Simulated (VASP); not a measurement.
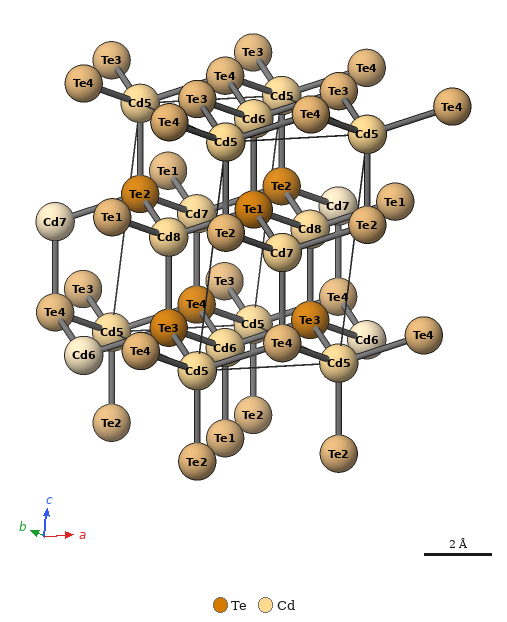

*The input geometry (ball-and-stick view of the reduced cell, seen slightly off an axis; neighbours outside the cell are drawn fainter; atoms are numbered from 1 in the order of the input).*

Near neighbours in the crystal (not all of them lie inside the picture): Te has 4 Cd at 2.78 Å; Cd has 4 Te at 2.78 Å.

**Single-point calculation, with input and output: CdTe**

CdTe (F-43m, 8 atoms in the cell), computed with Kohn-Sham DFT of a periodic cell, PBE, VASP PAW PBE potentials, recommended, no spin polarisation (VASP 6.6.1).

The structure derives from an entry of the Crystallography Open Database. It belongs to a series of runs on one base structure; here: grid = ENCUT=400 dk=0.35 cell=2x2x1 ISMEAR=0 SIGMA=0.05 LREAL=Auto EDIFF=1e-06.

INCAR
```
SYSTEM = CdTe
PREC = Accurate ; ENCUT = 400
EDIFF = 1E-6 ; ISMEAR = 0
SIGMA = 0.05 ; LREAL = Auto
LASPH = .TRUE. ; NELM = 120
ALGO = Fast ; ISIF = 2
LWAVE = .FALSE. ; LCHARG = .FALSE.
GGA = PE ; NBANDS = 44
```

KPOINTS
```
Automatic mesh
0
G
  5 5 5
  0 0 0
```

POSCAR
```
CdTe
1.0
    0.0000000000      6.4100000000      6.4100000000
    6.4100000000      0.0000000000      6.4100000000
    3.2050000000      3.2050000000      0.0000000000
Te Cd
4 4
Direct
    0.3750000000      0.3750000000      0.7500000000
    0.3750000000      0.8750000000      0.7500000000
    0.8750000000      0.3750000000      0.7500000000
    0.8750000000      0.8750000000      0.7500000000
    0.0000000000      0.0000000000      0.0000000000
    0.0000000000      0.5000000000      0.0000000000
    0.5000000000      0.0000000000      0.0000000000
    0.5000000000      0.5000000000      0.0000000000
```

Machine: 1 thread of AMD EPYC (Zen 3), 64 GiB of memory available, shared host.

Run as:
```bash
cat potpaw_PBE.64/Te/POTCAR potpaw_PBE.64/Cd/POTCAR > POTCAR
mpirun -np 1 vasp_std > vasp.out
```

OSZICAR
```
N       E                     dE             d eps       ncg     rms          rms(c)
DAV:   1     0.417800547551E+03    0.41780E+03   -0.28453E+04  2376   0.117E+03
DAV:   2     0.291832471660E+01   -0.41488E+03   -0.40648E+03  2680   0.311E+02
DAV:   3    -0.194817478801E+02   -0.22400E+02   -0.22313E+02  2744   0.733E+01
DAV:   4    -0.198044998680E+02   -0.32275E+00   -0.32253E+00  2896   0.762E+00
DAV:   5    -0.198084052844E+02   -0.39054E-02   -0.39052E-02  2712   0.911E-01    0.121E+01
RMM:   6    -0.189502201815E+02    0.85819E+00   -0.21076E+00  2376   0.657E+00    0.938E+00
RMM:   7    -0.188969707462E+02    0.53249E-01   -0.95911E-01  2407   0.287E+00    0.254E+00
RMM:   8    -0.188919536642E+02    0.50171E-02   -0.66668E-02  2531   0.128E+00    0.901E-01
RMM:   9    -0.188916994588E+02    0.25421E-03   -0.10471E-02  2584   0.419E-01    0.330E-01
RMM:  10    -0.188917487404E+02   -0.49282E-04   -0.12971E-03  2752   0.148E-01    0.108E-01
RMM:  11    -0.188918511119E+02   -0.10237E-03   -0.30422E-04  2648   0.683E-02    0.429E-02
RMM:  12    -0.188918589714E+02   -0.78595E-05   -0.61723E-05  2706   0.371E-02    0.170E-02
RMM:  13    -0.188918603761E+02   -0.14048E-05   -0.13336E-05  2319   0.152E-02    0.237E-02
RMM:  14    -0.188918603930E+02   -0.16885E-07   -0.87756E-06  2180   0.116E-02
   1 F= -.18891860E+02 E0= -.18891860E+02  d E =-.935293E-11
```

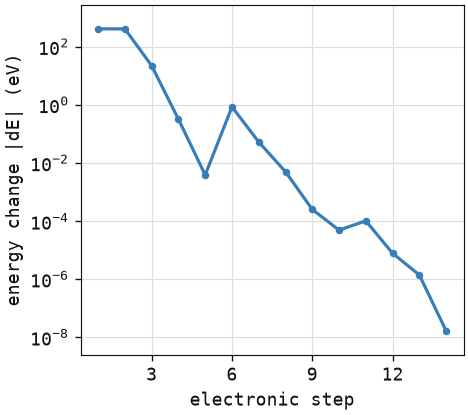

*Convergence of the self-consistent field: energy change |dE| against the electronic step.*

It takes 14 electronic steps. The density is held fixed in the first few steps, and dE rises again when its update begins.

Parts of OUTCAR
```
SYSTEM = CdTe
   PREC = Accurate
   ENCUT = 400
   EDIFF = 1E-6
   ISMEAR = 0
   LREAL = Auto
   LASPH = .TRUE.
   NELM = 120
   ISIF = 2
   GGA = PE

 Found     27 irreducible k-points:

 Following reciprocal coordinates:
            Coordinates               Weight
  0.000000  0.000000  0.000000      1.000000
  0.200000  0.000000  0.000000      4.000000
  0.400000  0.000000  0.000000      4.000000
  0.200000  0.200000  0.000000      2.000000
  0.400000  0.200000  0.000000      4.000000
 -0.400000  0.200000  0.000000      4.000000
   k-points           NKPTS =     27   k-points in BZ     NKDIM =     27   number of bands    NBANDS=     44
   number of dos      NEDOS =    301   number of ions     NIONS =      8
   total plane-waves  NPLWV = 108000
   dimension x,y,z NGX =    60 NGY =   60 NGZ =   30
   dimension x,y,z NGXF=   120 NGYF=  120 NGZF=   60
   ions per type =               4   4
   NGX,Y,Z   is equivalent  to a cutoff of  11.00, 11.00, 11.00 a.u.
   NGXF,Y,Z  is equivalent  to a cutoff of  22.01, 22.01, 22.01 a.u.
 SYSTEM =  CdTe
   PREC   = accura    normal or accurate (medium, high low for compatibility)
   ISTART =      0    job   : 0-new  1-cont  2-samecut
   ICHARG =      2    charge: 1-file 2-atom 10-const
   ISPIN  =      1    spin polarized calculation?
   LNONCOLLINEAR =      F non collinear calculations
   LSORBIT =      F    spin-orbit coupling
   LASPH  =      T    aspherical Exc in radial PAW
   ENCUT  =  400.0 eV  29.40 Ry    5.42 a.u.  14.78 14.78  7.39*2*pi/ulx,y,z
   NELM   =    120;   NELMIN=  2; NELMDL= -5     # of ELM steps
   EDIFF  = 0.1E-05   stopping-criterion for ELM
   LREAL  =      T    real-space projection
   EDIFFG = 0.1E-04   stopping-criterion for IOM
   NSW    =      0    number of steps for IOM
   IBRION =     -1    ionic relax: 0-MD 1-quasi-New 2-CG
   NFREE  =      0    steps in history (QN), initial steepest desc. (CG)
   ISIF   =      2    stress and relaxation
   ISYM   =      2    0-nonsym 1-usesym 2-fastsym
   POTIM  = 0.5000    time-step for ionic-motion
   TEBEG  =    0.0;   TEEND  =   0.0 temperature during run
   PSTRESS=    0.0 pullay stress
   NELECT =      72.0000    total number of electrons
   NUPDOWN=      -1.0000    fix difference up-down
   EMIN   =  10.00;   EMAX   =-10.00  energy-range for DOS
   EFERMI =   0.00;   METHOD = LEGACY
   ISMEAR =     0;   SIGMA  =   0.05  broadening in eV -4-tet -1-fermi 0-gaus
   EFERMI_NEDOS =   21; number of points for ismear=-14 and -15
   IALGO  =     68    algorithm
   IMIX   =      4    mixing-type and parameters
     AMIX     =   0.40;   BMIX     =  1.00
     AMIX_MAG =   1.60;   BMIX_MAG =  1.00
  volume/ion in A,a.u.               =      32.92       222.17
  Fermi-wavevector in a.u.,A,eV,Ry     =   1.062497  2.007828 15.359610  1.128899
  Thomas-Fermi vector in A             =   2.197950
   LORBIT       =      0    0 simple, 1 ext, 2 COOP (PROOUT), +10 PAW based schemes
   GGA     = PE    functional components
   LHFCALC =     F    Hartree Fock is set to
   AEXX    =    0.0000 exact exchange contribution
   IVDW    =     0    specifies the selected vdW correction
   LEPSILON=     F    determine dielectric tensor
   LRPA    =     F    only Hartree local field effects (RPA)
 non-spin polarized calculation
 RMM-DIIS sequential band-by-band and
 Gauss-broadening in eV      SIGMA  =   0.05
  energy-cutoff  :      400.00
  volume of cell :      263.37
 maximum number of plane-waves:      4817
   NGX = 29   NGY = 29   NGZ = 15

 number of electron      72.0000044 magnetization

 Free energy of the ion-electron system (eV)
  ---------------------------------------------------
  ext. energy  EPLUGINS =         0.00000000
  ---------------------------------------------------
  free energy    TOTEN  =       -18.89186039 eV

  energy without entropy =      -18.89186039  energy(sigma->0) =      -18.89186039

 E-fermi :   2.8691     XC(G=0):  -8.7316     alpha+bet : -7.6781

 val. band max:        2.6570106613   @ k =   0.0000   0.0000   0.0000
 cond. band min:       3.5275529696   @ k =   0.0000   0.0000   0.0000
 fundamental gap:      0.8705423083
 Fermi energy:         2.8690831265

 k-point     1 :       0.0000    0.0000    0.0000
  band No.  band energies     occupation
      1      -8.7129      2.00000
      2      -8.2848      2.00000
      3      -8.2848      2.00000
      4      -8.1548      2.00000
      5      -5.7513      2.00000
      6      -5.7508      2.00000
      7      -5.7506      2.00000
      8      -5.6811      2.00000
      9      -5.6811      2.00000
     10      -5.6809      2.00000
     11      -5.6809      2.00000
     12      -5.5848      2.00000
     13      -5.5696      2.00000
     14      -5.5690      2.00000
     15      -5.4653      2.00000
     16      -5.4648      2.00000
     17      -5.4549      2.00000
     18      -5.4549      2.00000
     19      -5.4543      2.00000
     20      -5.4543      2.00000
     21      -5.4310      2.00000
     22      -5.0848      2.00000
     23      -5.0848      2.00000
     24      -4.9336      2.00000
     25      -1.9634      2.00000
     26      -1.9634      2.00000
     27      -1.8164      2.00000
     28       0.6752      2.00000
     29       0.6758      2.00000
     30       1.8303      2.00000
     31       1.8303      2.00000
     32       1.8312      2.00000
     33       1.8312      2.00000
     34       2.6559      2.00000
     35       2.6561      2.00000
     36       2.6570      2.00000
     37       3.5276      0.00000
     38       4.5057      0.00000
     39       4.5057      0.00000
     40       5.1865      0.00000
     41       5.3146      0.00000
     42       7.2314      0.00000
     43       7.2318      0.00000
     44       7.2322      0.00000

 k-point     2 :       0.2000    0.0000    0.0000
  band No.  band energies     occupation
      1      -8.6720      2.00000
      2      -8.3246      2.00000
      3      -8.2727      2.00000
      4      -8.1675      2.00000
      5      -5.7428      2.00000
      6      -5.7425      2.00000
      7      -5.7211      2.00000
      8      -5.6858      2.00000
      9      -5.6856      2.00000
     10      -5.6759      2.00000
     11      -5.6699      2.00000
     12      -5.6002      2.00000
     13      -5.5787      2.00000
     14      -5.5567      2.00000
     15      -5.4657      2.00000
     16      -5.4657      2.00000
     17      -5.4652      2.00000
     18      -5.4578      2.00000
     19      -5.4573      2.00000
     20      -5.4532      2.00000
     21      -5.4350      2.00000
     22      -5.2090      2.00000
     23      -5.0760      2.00000
     24      -4.9563      2.00000
     25      -1.8711      2.00000
     26      -1.7130      2.00000
     27      -1.6109      2.00000
     28       0.5095      2.00000
     29       0.7677      2.00000
     30       1.3953      2.00000
     31       1.6943      2.00000
     32       1.7264      2.00000
     33       1.8957      2.00000
     34       1.8965      2.00000
     35       2.5582      2.00000
     36       2.5592      2.00000
     37       4.2226      0.00000
     38       4.5522      0.00000
     39       5.0050      0.00000
     40       5.3093      0.00000
     41       5.7223      0.00000
     42       7.2048      0.00000
     43       7.3812      0.00000
     44       7.4070      0.00000

 k-point     3 :       0.4000    0.0000    0.0000
  band No.  band energies     occupation
      1      -8.5641      2.00000
      2      -8.4309      2.00000
      3      -8.2407      2.00000
      4      -8.2005      2.00000
      5      -5.7227      2.00000
      6      -5.7225      2.00000
      7      -5.7008      2.00000
      8      -5.7006      2.00000
      9      -5.6587      2.00000
     10      -5.6408      2.00000
     11      -5.6300      2.00000
     12      -5.6229      2.00000
     13      -5.6056      2.00000
     14      -5.5285      2.00000
     15      -5.4942      2.00000
     16      -5.4663      2.00000
     17      -5.4658      2.00000
     18      -5.4636      2.00000
     19      -5.4631      2.00000
     20      -5.4497      2.00000
     21      -5.4431      2.00000
     22      -5.4410      2.00000
     23      -5.0486      2.00000
     24      -5.0045      2.00000
     25      -1.6613      2.00000
     26      -1.5651      2.00000
     27      -0.7238      2.00000
     28       0.3544      2.00000
     29       0.4503      2.00000
     30       0.6970      2.00000
     31       1.0219      2.00000
     32       1.3712      2.00000
     33       2.0769      2.00000
     34       2.0778      2.00000
     35       2.3269      2.00000
     36       2.3278      2.00000
     37       4.6616      0.00000
     38       4.6767      0.00000
     39       5.5325      0.00000
     40       5.6115      0.00000
     41       6.7461      0.00000
     42       7.3418      0.00000
     43       7.6254      0.00000
     44       7.6866      0.00000

 k-point     4 :       0.2000    0.2000    0.0000
  band No.  band energies     occupation
      1      -8.6583      2.00000
      2      -8.2858      2.00000
      3      -8.2858      2.00000
      4      -8.2049      2.00000
      5      -5.7354      2.00000
      6      -5.7348      2.00000
      7      -5.7211      2.00000
      8      -5.6751      2.00000
      9      -5.6751      2.00000
     10      -5.6749      2.00000
     11      -5.6749      2.00000
     12      -5.5890      2.00000
     13      -5.5884      2.00000
     14      -5.5782      2.00000
     15      -5.4699      2.00000
     16      -5.4616      2.00000
     17      -5.4604      2.00000
     18      -5.4604      2.00000
     19      -5.4603      2.00000
     20      -5.4603      2.00000
     21      -5.4341      2.00000
     22      -5.1181      2.00000
     23      -5.1181      2.00000
     24      -5.0844      2.00000
     25      -1.7540      2.00000
     26      -1.7540      2.00000
     27      -1.4616      2.00000
     28       0.8184      2.00000
     29       0.8190      2.00000
     30       1.3245      2.00000
     31       1.3245      2.00000
     32       1.6986      2.00000
     33       1.8194      2.00000
     34       1.8194      2.00000
     35       2.3846      2.00000
     36       2.3854      2.00000
     37       4.5061      0.00000
     38       5.0173      0.00000
     39       5.0173      0.00000
     40       5.2051      0.00000
     41       5.5567      0.00000
     42       6.7930      0.00000
     43       7.6289      0.00000
     44       7.6311      0.00000

 k-point     5 :       0.4000    0.2000    0.0000
  band No.  band energies     occupation
      1      -8.5729      2.00000
      2      -8.3689      2.00000
      3      -8.2592      2.00000
      4      -8.2328      2.00000
      5      -5.7210      2.00000
      6      -5.7144      2.00000
      7      -5.6900      2.00000
      8      -5.6830      2.00000
      9      -5.6583      2.00000
     10      -5.6494      2.00000
     11      -5.6465      2.00000
     12      -5.6255      2.00000
     13      -5.6141      2.00000
     14      -5.5542      2.00000
     15      -5.4772      2.00000
     16      -5.4720      2.00000
     17      -5.4693      2.00000
     18      -5.4658      2.00000
     19      -5.4601      2.00000
     20      -5.4586      2.00000
     21      -5.4394      2.00000
     22      -5.3295      2.00000
     23      -5.1926      2.00000
     24      -5.0078      2.00000
     25      -1.7423      2.00000
     26      -1.1398      2.00000
     27      -1.0480      2.00000
     28       0.4986      2.00000
     29       0.7407      2.00000
     30       0.8501      2.00000
     31       1.0386      2.00000
     32       1.4138      2.00000
     33       1.5273      2.00000
     34       2.0523      2.00000
     35       2.1121      2.00000
     36       2.1796      2.00000
     37       5.0514      0.00000
     38       5.0966      0.00000
     39       5.4827      0.00000
     40       5.6596      0.00000
     41       5.9973      0.00000
     42       6.7049      0.00000
     43       7.4981      0.00000
     44       7.7826      0.00000

 k-point     6 :      -0.4000    0.2000    0.0000
  band No.  band energies     occupation
      1      -8.4925      2.00000
      2      -8.4484      2.00000
      3      -8.3088      2.00000
      4      -8.1854      2.00000
      5      -5.7125      2.00000
      6      -5.7020      2.00000
      7      -5.7003      2.00000
      8      -5.6915      2.00000
      9      -5.6641      2.00000
     10      -5.6476      2.00000
     11      -5.6383      2.00000
     12      -5.6126      2.00000
     13      -5.5529      2.00000
     14      -5.5175      2.00000
     15      -5.5167      2.00000
     16      -5.5026      2.00000
     17      -5.4726      2.00000
     18      -5.4556      2.00000
     19      -5.4544      2.00000
     20      -5.4531      2.00000
     21      -5.4481      2.00000
     22      -5.4462      2.00000
     23      -5.2485      2.00000
     24      -4.9142      2.00000
     25      -1.6920      2.00000
     26      -1.0827      2.00000
     27      -0.3820      2.00000
     28      -0.0274      2.00000
     29      -0.0052      2.00000
     30       1.0540      2.00000
     31       1.1758      2.00000
     32       1.3709      2.00000
     33       1.6698      2.00000
     34       1.8600      2.00000
     35       1.8952      2.00000
     36       2.3257      2.00000
     37       5.1191      0.00000
     38       5.1687      0.00000
     39       5.6425      0.00000
     40       5.6446      0.00000
     41       6.8704      0.00000
     42       7.1682      0.00000
     43       7.4567      0.00000
     44       7.6478      0.00000

 [... further k-points ...]

------------------------ aborting loop because EDIFF is reached ----------------------------------------

  FORCE on cell =-STRESS in cart. coord.  units (eV):
  Direction    XX          YY          ZZ          XY          YZ          ZX
  --------------------------------------------------------------------------------------
  -------------------------------------------------------------------------------------
  Total        6.6380250      6.6380250      6.5626185      0.0676425      0.0000000     -0.0000000
  in kB       40.3808428     40.3808428     39.9221254      0.4114871      0.0000000     -0.0000000
  external PRESSURE =      40.2279370 kB  Pullay stress =       0.0000000 kB

 VOLUME and BASIS-vectors are now :
 -----------------------------------------------------------------------------
  energy-cutoff  :      400.00
  volume of cell :      263.37
      direct lattice vectors                 reciprocal lattice vectors
     0.000000000  6.410000000  6.410000000    -0.078003120  0.078003120  0.078003120
     6.410000000  0.000000000  6.410000000     0.078003120 -0.078003120  0.078003120
     3.205000000  3.205000000  0.000000000     0.156006240  0.156006240 -0.156006240

 POSITION                                       TOTAL-FORCE (eV/Angst)
 -----------------------------------------------------------------------------------
      4.80750      4.80750      4.80750        -0.000000     -0.000000     -0.003038
      8.01250      4.80750      8.01250        -0.000000     -0.000000     -0.003038
      4.80750      8.01250      8.01250        -0.000000     -0.000000     -0.003038
      8.01250      8.01250     11.21750        -0.000000     -0.000000     -0.003038
      0.00000      0.00000      0.00000         0.000000      0.000000      0.003038
      3.20500      0.00000      3.20500         0.000000      0.000000      0.003038
      0.00000      3.20500      3.20500         0.000000      0.000000      0.003038
      3.20500      3.20500      6.41000         0.000000      0.000000      0.003038
 -----------------------------------------------------------------------------------
    total drift:                                0.000003      0.000003     -0.000033

  FREE ENERGIE OF THE ION-ELECTRON SYSTEM (eV)
  ---------------------------------------------------
  free  energy   TOTEN  =       -18.8918603930 eV

  energy  without entropy=      -18.8918603930  energy(sigma->0) =      -18.89186039
```

CONTCAR
```
CdTe
   1.00000000000000
     0.0000000000000000    6.4100000000000001    6.4100000000000001
     6.4100000000000001    0.0000000000000000    6.4100000000000001
     3.2050000000000001    3.2050000000000001    0.0000000000000000
  Te              Cd
     4     4
Direct
     0.3750000000000000    0.3750000000000000    0.7500000000000000
     0.3750000000000000    0.8750000000000000    0.7500000000000000
     0.8750000000000000    0.3750000000000000    0.7500000000000000
     0.8750000000000000    0.8750000000000000    0.7500000000000000
     0.0000000000000000    0.0000000000000000    0.0000000000000000
     0.0000000000000000    0.5000000000000000    0.0000000000000000
     0.5000000000000000    0.0000000000000000    0.0000000000000000
     0.5000000000000000    0.5000000000000000    0.0000000000000000

  0.00000000E+00  0.00000000E+00  0.00000000E+00
  0.00000000E+00  0.00000000E+00  0.00000000E+00
  0.00000000E+00  0.00000000E+00  0.00000000E+00
  0.00000000E+00  0.00000000E+00  0.00000000E+00
  0.00000000E+00  0.00000000E+00  0.00000000E+00
  0.00000000E+00  0.00000000E+00  0.00000000E+00
  0.00000000E+00  0.00000000E+00  0.00000000E+00
  0.00000000E+00  0.00000000E+00  0.00000000E+00
```

Key numbers

```tsv
quantity	value
outcome	converged
space group (tolerance 0.01 Å)	F-43m (216)
electrons treated	72
free energy	−18.8919 eV
Fermi energy	2.869 eV
gap on the k-point mesh	0.87 eV
pressure	4.02 GPa
largest force (length of the vector)	0.003 eV/Å
wall time	11 min
peak memory	0.36 GiB
```

Remarks

Settings chosen away from the usual ones: grid = ENCUT=400 dk=0.35 cell=2x2x1 ISMEAR=0 SIGMA=0.05 LREAL=Auto EDIFF=1e-06. The settings depart from the standard set-up of this series, which can bear on the numbers.
